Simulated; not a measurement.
**CH₂BFOS: one molecule under many settings**

How do the results and run time of CH₂BFOS respond when the settings are drawn wide?

The runs use an electronic-structure code, Gaussian basis; the settings change from run to run.

### Step 1. The relaxed structure

An earlier PBE0-D4 in a triple-zeta def2 set relaxation fixed the geometry.

7 atoms, charge 0, spin multiplicity 1.

Atoms are counted from 1 here; the program's logs count them from 0.

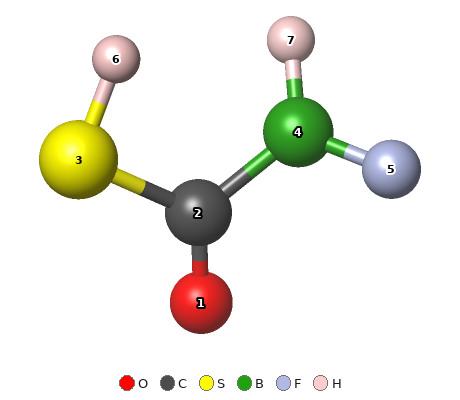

The structure; oxygen red, carbon dark grey, sulfur yellow, boron green, fluorine light blue, hydrogen pink; atoms are numbered from 1 in the order of the file.

### Step 2. LC-wPBE/aug-cc-pVDZ

Set apart from the defaults: unrestricted orbitals, coordinates scaled by 1.25, a grid of angular degree 11.

File in.yaml:

```yaml
crystal:
  periodic: [false, false, false]
  atoms:
    - {symbol: O, position_ang: [0.640997, -2.350648, 0.464325]}
    - {symbol: C, position_ang: [0.248932, -0.901350, 0.455463]}
    - {symbol: S, position_ang: [-0.019552, 0.235984, 2.368348]}
    - {symbol: B, position_ang: [-0.039259, 0.172427, -1.203786]}
    - {symbol: F, position_ang: [1.069028, 0.042395, -2.399786]}
    - {symbol: H, position_ang: [-0.612022, 1.631255, 1.643328]}
    - {symbol: H, position_ang: [-1.211499, 1.084813, -1.384891]}
basis:
  gaussian: {orbitals: aug-cc-pVDZ, final_grid: {core_spheres: 5, valence_spheres: 4, degree: 11}}
magnetization: {spin_polarized: true, initial_magnetization: 0}
hamiltonian: {xc: {name: LC-wPBE}}
output: {forces: true}
```

Run with:

```bash
> dft run in.yaml --threads 2 --pin off --events-out ev --progress --plain --max-ram 4352MiB
```

Log, cut to the lines that bear on the results:

```text
Functional definition: LC-wPBE
  name "LC-wPBE"
  cite "Vydrov & Scuseria, J. Chem. Phys. 125, 234109 (2006) doi:10.1063/1.2409292"
  cite "Heyd & Scuseria, J. Chem. Phys. 120, 7274 (2004) doi:10.1063/1.1668634"
  cite "Ernzerhof & Perdew, J. Chem. Phys. 109, 3313 (1998) doi:10.1063/1.476928"
  cite "Perdew, Burke & Ernzerhof, Phys. Rev. Lett. 77, 3865 (1996) doi:10.1103/PhysRevLett.77.3865"
  parent pbe
[...]
1238 factors; their error is unknown
615 factors; integrals over basis functions are off by at most 2.9e-5 eV
[...]
mean field -17331.54619186 eV, -636.9225748069 hartree, gradient 1.2e-5 eV, S^2 0.000000; 3 other end points of the search recorded, 0 dependent functions left out
[...]
reference -17331.54619187 eV, -636.9225748072 hartree; 23, 23 occupied and 114, 114 virtual orbitals, 1238 factors
Total energy: -17331.54619187 eV, -636.9225748072 hartree
Atom 0 at     0.640997    -2.350648     0.464325 Å, force    -3.229190    11.704691     0.092103 eV/Å
Atom 1 at     0.248932    -0.901350     0.455463 Å, force     2.238795    -7.218423    -0.135111 eV/Å
Atom 2 at    -0.019552     0.235984     2.368348 Å, force    -0.991144     1.320243    -5.117117 eV/Å
Atom 3 at    -0.039259     0.172427    -1.203786 Å, force     1.471990    -0.210874    -1.722267 eV/Å
Atom 4 at     1.069028     0.042395    -2.399786 Å, force    -4.224928     0.470541     4.701087 eV/Å
Atom 5 at    -0.612022     1.631255     1.643328 Å, force     1.524158    -3.599798     1.705862 eV/Å
Atom 6 at    -1.211499     1.084813    -1.384891 Å, force     3.210318    -2.466382     0.475443 eV/Å
Dipole moment:    -0.512516     0.787680    -0.023224 e Å
```

Run time: 7 s. Hardware: 2 threads of Arm Neoverse V1, shared host; peak memory 0.46 GiB.

Largest force 12.142 eV/Å, dipole 4.52 D, ⟨S²⟩ 0.000.

### Step 3. wB97M-V/def2-TZVPD

Set apart from the defaults: high accuracy.

File in.yaml:

```yaml
crystal:
  periodic: [false, false, false]
  atoms:
    - {symbol: O, position_ang: [0.512798, -1.880518, 0.371460]}
    - {symbol: C, position_ang: [0.199146, -0.721080, 0.364371]}
    - {symbol: S, position_ang: [-0.015642, 0.188787, 1.894679]}
    - {symbol: B, position_ang: [-0.031407, 0.137942, -0.963029]}
    - {symbol: F, position_ang: [0.855222, 0.033916, -1.919829]}
    - {symbol: H, position_ang: [-0.489618, 1.305004, 1.314663]}
    - {symbol: H, position_ang: [-0.969199, 0.867851, -1.107913]}
basis:
  gaussian: {orbitals: def2-TZVPD}
hamiltonian: {xc: {name: wB97M-V}}
accuracy: high
```

Launched as before.

Log, cut to the lines that bear on the results:

```text
Functional definition: wB97M-V
  name "wB97M-V"
  cite "Mardirossian & Head-Gordon, J. Chem. Phys. 144, 214110 (2016) doi:10.1063/1.4952647"
  cite "Becke, J. Chem. Phys. 107, 8554 (1997) doi:10.1063/1.475007"
  cite "Vydrov & Van Voorhis, J. Chem. Phys. 133, 244103 (2010) doi:10.1063/1.3521275"
  # Of w^i u^j: cxij and so on, Table III.
[...]
  gx(w, u) = 1 - cx + cx01*u + cx10*w
  gss(w, u) = css00 + css04*u^4 + css10*w + css20*w^2 + css43*w^4*u^3
  gos(w, u) = cos00 + cos10*w + (cos20 + cos21*u)*w^2 + (cos60 + cos61*u)*w^6
[...]
      + integral(e_c_pw_mod_opposite_spin*gos(b97_w_opposite, b97_u_opposite)) + vv10(b, c)
3496 factors; integrals over basis functions are off by at most 3.8e-9 eV
571 factors; integrals over basis functions are off by at most 1.9e-9 eV
[...]
mean field -17346.67939906 eV, -637.4787099137 hartree, gradient 1.7e-8 eV, S^2 0.000000; 0 other end points of the search recorded, 0 dependent functions left out
reference -17346.67940681 eV, -637.4787101985 hartree; 23, 23 occupied and 195, 195 virtual orbitals, 3496 factors
Total energy: -17346.67940681 eV, -637.4787101985 hartree
```

Run time: 88 s. Hardware: 2 threads of Arm Neoverse V1, shared host; peak memory 1.8 GiB.

### Step 4. r2SCAN/def2-TZVPD

This run has charge +1, multiplicity 2, high accuracy.

in.yaml, as its differences from that of step 3:

```diff
@@ -12,3 +12,6 @@
   gaussian: {orbitals: def2-TZVPD}
-hamiltonian: {xc: {name: wB97M-V}}
+total_charge: 1
+magnetization: {spin_polarized: true, initial_magnetization: 1}
+hamiltonian: {xc: {name: r2SCAN}}
 accuracy: high
+output: {forces: true}
```

Same command.

Log, cut to the lines that bear on the results:

```text
Functional definition: r2SCAN
  name "r2SCAN"
  cite "Furness, Kaplan, Ning, Perdew & Sun, J. Phys. Chem. Lett. 11, 8208 (2020) doi:10.1021/acs.jpclett.0c02405"
  cite "Furness, Kaplan, Ning, Perdew & Sun, J. Phys. Chem. Lett. 11, 9248 (2020) doi:10.1021/acs.jpclett.0c03077"
  parent r2scan
[...]
3496 factors; integrals over basis functions are off by at most 3.8e-9 eV
[...]
mean field -17335.57553770 eV, -637.0706505353 hartree, gradient 8.9e-8 eV, S^2 0.758345; 3 other end points of the search recorded, 0 dependent functions left out
[...]
reference -17335.57554188 eV, -637.0706506888 hartree; 23, 22 occupied and 195, 196 virtual orbitals, 3496 factors
Total energy: -17335.57554188 eV, -637.0706506888 hartree
Atom 0 at     0.512798    -1.880518     0.371460 Å, force    -0.059897     0.381179    -0.453554 eV/Å
Atom 1 at     0.199146    -0.721080     0.364371 Å, force    -0.013449    -0.562258     2.564041 eV/Å
Atom 2 at    -0.015642     0.188787     1.894679 Å, force     0.236281    -0.545951    -0.767061 eV/Å
Atom 3 at    -0.031407     0.137942    -0.963029 Å, force     0.599280     0.912548    -2.806152 eV/Å
Atom 4 at     0.855222     0.033916    -1.919829 Å, force    -0.617913    -0.128123     1.187685 eV/Å
Atom 5 at    -0.489618     1.305004     1.314663 Å, force    -0.059203     0.142013    -0.169293 eV/Å
Atom 6 at    -0.969199     0.867851    -1.107913 Å, force    -0.085099    -0.199409     0.444335 eV/Å
Dipole moment:    -0.375911     0.424587     0.246269 e Å
```

Run time: 54 s. Hardware: 2 threads of Arm Neoverse V1, shared host; peak memory 1.4 GiB.

Largest force 3.011 eV/Å, ⟨S²⟩ 0.758.

### Step 5. SVWN5/6-31G*

Options: high accuracy.

in.yaml, as its differences from that of step 4:

```diff
@@ -11,7 +11,4 @@
 basis:
-  gaussian: {orbitals: def2-TZVPD}
-total_charge: 1
-magnetization: {spin_polarized: true, initial_magnetization: 1}
-hamiltonian: {xc: {name: r2SCAN}}
+  gaussian: {orbitals: "6-31G*"}
+hamiltonian: {xc: {name: SVWN5}}
 accuracy: high
-output: {forces: true}
```

The command is unchanged.

Log:

```text
Functional definition: SVWN5
  name "SVWN5"
  cite "Dirac, Proc. Camb. Phil. Soc. 26, 376 (1930) doi:10.1017/S0305004100016108"
  cite "Slater, Phys. Rev. 81, 385 (1951) doi:10.1103/PhysRev.81.385"
  cite "Vosko, Wilk & Nusair, Can. J. Phys. 58, 1200 (1980) doi:10.1139/p80-159"
  exchange = slater_x
  correlation = vwn5_c
1771 factors; integrals over basis functions are off by at most 3.3e-9 eV
mean field evaluation 1: about -17253.8743 eV, gradient 5.1e1 eV
mean field evaluation 2: about -17180.0800 eV, gradient 1.6e2 eV
mean field evaluation 4: about -17258.5304 eV, gradient 1.9e1 eV
mean field evaluation 8: about -17259.1517 eV, gradient 6.9e-1 eV
mean field evaluation 16: about -17259.1529 eV, gradient 2.6e-5 eV
mean field -17259.15290494 eV, -634.2621705827 hartree, gradient 7.6e-8 eV, S^2 0.000000; 0 other end points of the search recorded, 0 dependent functions left out
reference -17259.15290722 eV, -634.2621706664 hartree; 23, 23 occupied and 60, 60 virtual orbitals, 1771 factors
Total energy: -17259.15290722 eV, -634.2621706664 hartree
```

It took 2.1 s on 2 threads of Arm Neoverse V1, shared host.

### Step 6. B3LYP/cc-pVTZ-DK

Options: finite nuclei, D3(BJ) dispersion.

in.yaml, as its differences from that of step 5:

```diff
@@ -11,4 +11,4 @@
 basis:
-  gaussian: {orbitals: "6-31G*"}
-hamiltonian: {xc: {name: SVWN5}}
-accuracy: high
+  gaussian: {orbitals: cc-pVTZ-DK, nuclear_model: gaussian}
+hamiltonian: {xc: {name: B3LYP}, dispersion: d3bj}
+output: {forces: true}
```

The command is unchanged.

Log, cut to the lines that bear on the results:

```text
Functional definition: B3LYP
  name "B3LYP"
  cite "Stephens, Devlin, Chabalowski & Frisch, J. Phys. Chem. 98, 11623 (1994) doi:10.1021/j100096a001"
  cite "Becke, Phys. Rev. A 38, 3098 (1988) doi:10.1103/PhysRevA.38.3098"
  cite "Lee, Yang & Parr, Phys. Rev. B 37, 785 (1988) doi:10.1103/PhysRevB.37.785"
  cite "Vosko, Wilk & Nusair, Can. J. Phys. 58, 1200 (1980) doi:10.1139/p80-159"
[...]
1097 factors; their error is unknown
[...]
mean field -17383.64749089 eV, -638.8372622306 hartree, gradient 4.1e-5 eV, S^2 0.000000; 0 other end points of the search recorded, 0 dependent functions left out
[...]
reference -17383.64771783 eV, -638.8372705707 hartree; 23, 23 occupied and 159, 159 virtual orbitals, 1097 factors
Total energy: -17383.90260253 eV, -638.8466374107 hartree
Relativity: scalar
Atom 0 at     0.512798    -1.880518     0.371460 Å, force     0.094100    -0.333808    -0.001002 eV/Å
Atom 1 at     0.199146    -0.721080     0.364371 Å, force    -0.059598     0.132342    -0.359669 eV/Å
Atom 2 at    -0.015642     0.188787     1.894679 Å, force    -0.028683     0.161569     0.393085 eV/Å
Atom 3 at    -0.031407     0.137942    -0.963029 Å, force    -0.201462     0.066045     0.063364 eV/Å
Atom 4 at     0.855222     0.033916    -1.919829 Å, force     0.098911    -0.001293    -0.125638 eV/Å
Atom 5 at    -0.489618     1.305004     1.314663 Å, force    -0.028398     0.071190     0.007755 eV/Å
Atom 6 at    -0.969199     0.867851    -1.107913 Å, force     0.125132    -0.096046     0.022106 eV/Å
Dipole moment:    -0.258600     0.532221    -0.042703 e Å
```

It took 4.3 s on 2 threads of Arm Neoverse V1, shared host; peak memory 0.4 GiB.

Largest force 0.426 eV/Å, dipole 2.85 D.

### Step 7. B2GP-PLYP/STO-3G

Options: atoms shaken by 0.15 Å, a point charge of -1.00 e beside it.

File in.yaml:

```yaml
crystal:
  periodic: [false, false, false]
  atoms:
    - {symbol: O, position_ang: [0.266846, -2.026361, 0.332357]}
    - {symbol: C, position_ang: [0.329251, -0.592023, 0.330649]}
    - {symbol: S, position_ang: [-0.092639, 0.339477, 1.769513]}
    - {symbol: B, position_ang: [0.130257, 0.203953, -0.844557]}
    - {symbol: F, position_ang: [0.843203, 0.025081, -1.840975]}
    - {symbol: H, position_ang: [-0.329269, 1.434357, 1.318967]}
    - {symbol: H, position_ang: [-0.922531, 0.681684, -1.063912]}
basis:
  gaussian: {orbitals: STO-3G, point_charges: [{charge: -1.00, position_ang: [4.909, 0.121, -0.045]}]}
hamiltonian: {xc: {name: B2GP-PLYP}}
```

Same command.

Log, cut to the lines that bear on the results:

```text
Functional definition: B2GP-PLYP
  name "B2GP-PLYP"
  cite "Karton, Tarnopolsky, Lamère, Schatz & Martin, J. Phys. Chem. A 112, 12868 (2008) doi:10.1021/jp801805p"
  cite "Becke, Phys. Rev. A 38, 3098 (1988) doi:10.1103/PhysRevA.38.3098"
  cite "Lee, Yang & Parr, Phys. Rev. B 37, 785 (1988) doi:10.1103/PhysRevB.37.785"
[...]
408 factors; integrals over basis functions are off by at most 7.7e-5 eV
[...]
mean field -17115.27370798 eV, -628.9747076192 hartree, gradient 3.4e-6 eV, S^2 0.000000; 0 other end points of the search recorded, 0 dependent functions left out; unrestricted orbitals would lower it
9 core orbitals not correlated: weight in the atoms' cores, before any rotation towards them, 1.000 or more for the frozen orbitals, at most 0.000 for the correlated occupied ones
reference -17115.27377295 eV, -628.9747100066 hartree; 14, 14 occupied and 8, 8 virtual orbitals, 408 factors
second order -8.18302379 eV of doubles, -0.00000000 eV of singles
Total energy: -17118.21966151 eV, -629.0829694146 hartree
```

Wall time 0.7 s (2 threads of Arm Neoverse V1, shared host).

### Step 8. r2SCAN0/STO-3G

This run has finite nuclei, D3(BJ) with three-body dispersion, high accuracy.

File in.yaml:

```yaml
crystal:
  periodic: [false, false, false]
  atoms:
    - {symbol: O, position_ang: [0.512798, -1.880518, 0.371460]}
    - {symbol: C, position_ang: [0.199146, -0.721080, 0.364371]}
    - {symbol: S, position_ang: [-0.015642, 0.188787, 1.894679]}
    - {symbol: B, position_ang: [-0.031407, 0.137942, -0.963029]}
    - {symbol: F, position_ang: [0.855222, 0.033916, -1.919829]}
    - {symbol: H, position_ang: [-0.489618, 1.305004, 1.314663]}
    - {symbol: H, position_ang: [-0.969199, 0.867851, -1.107913]}
basis:
  gaussian: {orbitals: STO-3G, nuclear_model: gaussian}
hamiltonian: {xc: {name: r2SCAN0}, dispersion: d3bjatm}
accuracy: high
output: {forces: true}
```

The command is unchanged.

Log, cut to the lines that bear on the results:

```text
Functional definition: r2SCAN0
  name "r2SCAN0"
  cite "Bursch, Neugebauer, Ehlert & Grimme, J. Chem. Phys. 156, 134105 (2022) doi:10.1063/5.0086040"
  cite "Furness, Kaplan, Ning, Perdew & Sun, J. Phys. Chem. Lett. 11, 8208 (2020) doi:10.1021/acs.jpclett.0c02405"
  cite "Furness, Kaplan, Ning, Perdew & Sun, J. Phys. Chem. Lett. 11, 9248 (2020) doi:10.1021/acs.jpclett.0c03077"
  parent r2scan
[...]
616 factors; integrals over basis functions are off by at most 3.0e-8 eV
[...]
mean field -17133.64844976 eV, -629.6499669246 hartree, gradient 6.1e-9 eV, S^2 0.000000; 0 other end points of the search recorded, 0 dependent functions left out
[...]
reference -17133.64845002 eV, -629.6499669341 hartree; 23, 23 occupied and 8, 8 virtual orbitals, 616 factors
Total energy: -17133.69254547 eV, -629.6515874123 hartree
Atom 0 at     0.512798    -1.880518     0.371460 Å, force     1.306494    -4.689082    -0.032604 eV/Å
Atom 1 at     0.199146    -0.721080     0.364371 Å, force    -1.302551     4.192583    -0.240177 eV/Å
Atom 2 at    -0.015642     0.188787     1.894679 Å, force    -0.032057     0.204906     0.862763 eV/Å
Atom 3 at    -0.031407     0.137942    -0.963029 Å, force    -0.051304     0.451094    -0.714611 eV/Å
Atom 4 at     0.855222     0.033916    -1.919829 Å, force    -0.342891     0.099385     0.210369 eV/Å
Atom 5 at    -0.489618     1.305004     1.314663 Å, force    -0.036960     0.123072    -0.223471 eV/Å
Atom 6 at    -0.969199     0.867851    -1.107913 Å, force     0.459270    -0.381958     0.137730 eV/Å
Dipole moment:    -0.090060     0.402937    -0.178347 e Å
```

Wall time 3.8 s (2 threads of Arm Neoverse V1, shared host).

Largest force 4.868 eV/Å, dipole 2.16 D.

### Step 9. BLYP/cc-pVTZ

Options: charge +1, multiplicity 2, D4 dispersion.

in.yaml, as its differences from that of step 8:

```diff
@@ -11,5 +11,6 @@
 basis:
-  gaussian: {orbitals: STO-3G, nuclear_model: gaussian}
-hamiltonian: {xc: {name: r2SCAN0}, dispersion: d3bjatm}
-accuracy: high
+  gaussian: {orbitals: cc-pVTZ}
+total_charge: 1
+magnetization: {spin_polarized: true, initial_magnetization: 1}
+hamiltonian: {xc: {name: BLYP}, dispersion: d4}
 output: {forces: true}
```

The command is unchanged.

Log, cut to the lines that bear on the results:

```text
Functional definition: BLYP
  name "BLYP"
  cite "Becke, Phys. Rev. A 38, 3098 (1988) doi:10.1103/PhysRevA.38.3098"
  cite "Lee, Yang & Parr, Phys. Rev. B 37, 785 (1988) doi:10.1103/PhysRevB.37.785"
[...]
1077 factors; their error is unknown
[...]
mean field -17338.45271279 eV, -637.1763847695 hartree, gradient 9.6e-6 eV, S^2 0.753475; 3 other end points of the search recorded, 0 dependent functions left out
[...]
reference -17338.45301808 eV, -637.1763959888 hartree; 23, 22 occupied and 159, 160 virtual orbitals, 1077 factors
Total energy: -17338.73641247 eV, -637.1868105408 hartree
Atom 0 at     0.512798    -1.880518     0.371460 Å, force     0.155721    -0.429597    -0.472319 eV/Å
Atom 1 at     0.199146    -0.721080     0.364371 Å, force    -0.137777    -0.292844     2.077851 eV/Å
Atom 2 at    -0.015642     0.188787     1.894679 Å, force     0.224365    -0.320470    -0.040294 eV/Å
Atom 3 at    -0.031407     0.137942    -0.963029 Å, force     0.316108     0.971830    -2.487328 eV/Å
Atom 4 at     0.855222     0.033916    -1.919829 Å, force    -0.285593    -0.127647     0.732931 eV/Å
Atom 5 at    -0.489618     1.305004     1.314663 Å, force    -0.161540     0.378031    -0.221637 eV/Å
Atom 6 at    -0.969199     0.867851    -1.107913 Å, force    -0.111285    -0.179303     0.410796 eV/Å
Dipole moment:    -0.369750     0.444812     0.220403 e Å
```

It took 6.5 s on 2 threads of Arm Neoverse V1, shared host.

Largest force 2.689 eV/Å, ⟨S²⟩ 0.753.

### Step 10. r2SCAN0/aug-cc-pVDZ

Set apart from the defaults: unrestricted orbitals, D3(BJ) with three-body dispersion, high accuracy.

in.yaml, as its differences from that of step 9:

```diff
@@ -11,6 +11,6 @@
 basis:
-  gaussian: {orbitals: cc-pVTZ}
-total_charge: 1
-magnetization: {spin_polarized: true, initial_magnetization: 1}
-hamiltonian: {xc: {name: BLYP}, dispersion: d4}
+  gaussian: {orbitals: aug-cc-pVDZ}
+magnetization: {spin_polarized: true, initial_magnetization: 0}
+hamiltonian: {xc: {name: r2SCAN0}, dispersion: d3bjatm}
+accuracy: high
 output: {forces: true}
```

Launched as before.

Log, cut to the lines that bear on the results:

```text
Functional definition: r2SCAN0
  name "r2SCAN0"
  cite "Bursch, Neugebauer, Ehlert & Grimme, J. Chem. Phys. 156, 134105 (2022) doi:10.1063/5.0086040"
  cite "Furness, Kaplan, Ning, Perdew & Sun, J. Phys. Chem. Lett. 11, 8208 (2020) doi:10.1021/acs.jpclett.0c02405"
  cite "Furness, Kaplan, Ning, Perdew & Sun, J. Phys. Chem. Lett. 11, 9248 (2020) doi:10.1021/acs.jpclett.0c03077"
  parent r2scan
[...]
2731 factors; integrals over basis functions are off by at most 3.3e-9 eV
[...]
mean field -17341.90835012 eV, -637.3033770991 hartree, gradient 1.6e-8 eV, S^2 0.000000; 0 other end points of the search recorded, 0 dependent functions left out
[...]
reference -17341.90835784 eV, -637.3033773830 hartree; 23, 23 occupied and 114, 114 virtual orbitals, 2731 factors
Total energy: -17341.95245330 eV, -637.3049978611 hartree
Atom 0 at     0.512798    -1.880518     0.371460 Å, force     0.047720    -0.170822     0.006392 eV/Å
Atom 1 at     0.199146    -0.721080     0.364371 Å, force    -0.001359     0.105549    -0.195038 eV/Å
Atom 2 at    -0.015642     0.188787     1.894679 Å, force     0.032018    -0.064291     0.252416 eV/Å
Atom 3 at    -0.031407     0.137942    -0.963029 Å, force    -0.412507     0.038842     0.414237 eV/Å
Atom 4 at     0.855222     0.033916    -1.919829 Å, force     0.418771    -0.077001    -0.414303 eV/Å
Atom 5 at    -0.489618     1.305004     1.314663 Å, force    -0.056681     0.149195    -0.056829 eV/Å
Atom 6 at    -0.969199     0.867851    -1.107913 Å, force    -0.027962     0.018528    -0.006875 eV/Å
Dipole moment:    -0.279697     0.565445    -0.049646 e Å
```

Wall time 34 s (2 threads of Arm Neoverse V1, shared host); peak memory 0.98 GiB.

Largest force 0.594 eV/Å, dipole 3.04 D, ⟨S²⟩ 0.000.

### Step 11. The runs in one table

| level | charge | multiplicity | geometry | functions | energy (eV) | time |
| --- | --- | --- | --- | --- | --- | --- |
| LC-wPBE/aug-cc-pVDZ | 0 | 1 | scaled | 137 | -17331.546 | 7 s |
| wB97M-V/def2-TZVPD | 0 | 1 | relaxed | 218 | -17346.679 | 88 s |
| r2SCAN/def2-TZVPD | 1 | 2 | relaxed | 218 | -17335.576 | 54 s |
| SVWN5/6-31G* | 0 | 1 | relaxed | 83 | -17259.153 | 2.1 s |
| B3LYP/cc-pVTZ-DK | 0 | 1 | relaxed | 182 | -17383.903 | 4.3 s |
| B2GP-PLYP/STO-3G | 0 | 1 | shaken, point charge | 31 | -17118.220 | 0.7 s |
| r2SCAN0/STO-3G | 0 | 1 | relaxed | 31 | -17133.693 | 3.8 s |
| BLYP/cc-pVTZ | 1 | 2 | relaxed | 182 | -17338.736 | 6.5 s |
| r2SCAN0/aug-cc-pVDZ | 0 | 1 | relaxed | 137 | -17341.952 | 34 s |

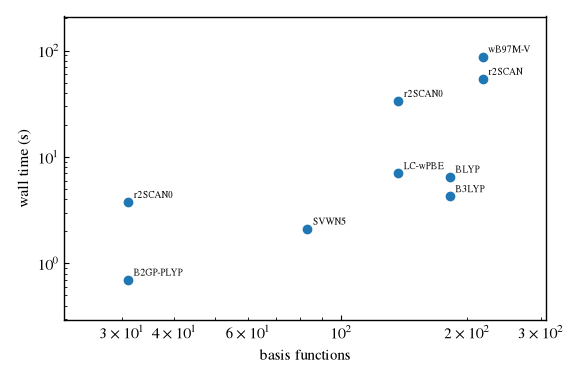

Wall time against the number of basis functions (shared host).

### Step 12. Results

| quantity | value |
| --- | --- |
| runs | 9 |
| quickest | B2GP-PLYP/STO-3G, 0.7 s |
| slowest | wB97M-V/def2-TZVPD, 88 s |
| spread of total energies, same state and geometry | 250.2 eV |
| dipole, same state and geometry | 2.16 to 3.04 D |

What this shows: Run time spans a factor of 125, from B2GP-PLYP/STO-3G to wB97M-V/def2-TZVPD. The jobs differ in tasks and options as well as level. The totals spread over 250 eV; they can't be compared across methods or bases. Some of these runs are scalar-relativistic and others not, which shifts the totals of all-electron atoms past neon by eV; core potentials, where a basis has them, take the core out of the total altogether. At the PBE0-D4/def2-TZVP geometry and in the same state, runs without warnings or point charges leave forces up to 4.87 eV/Å (r2SCAN0/STO-3G), against 12.1 eV/Å where the atoms were moved. At that geometry and state the dipole changes by 41 % between the lowest and highest value.
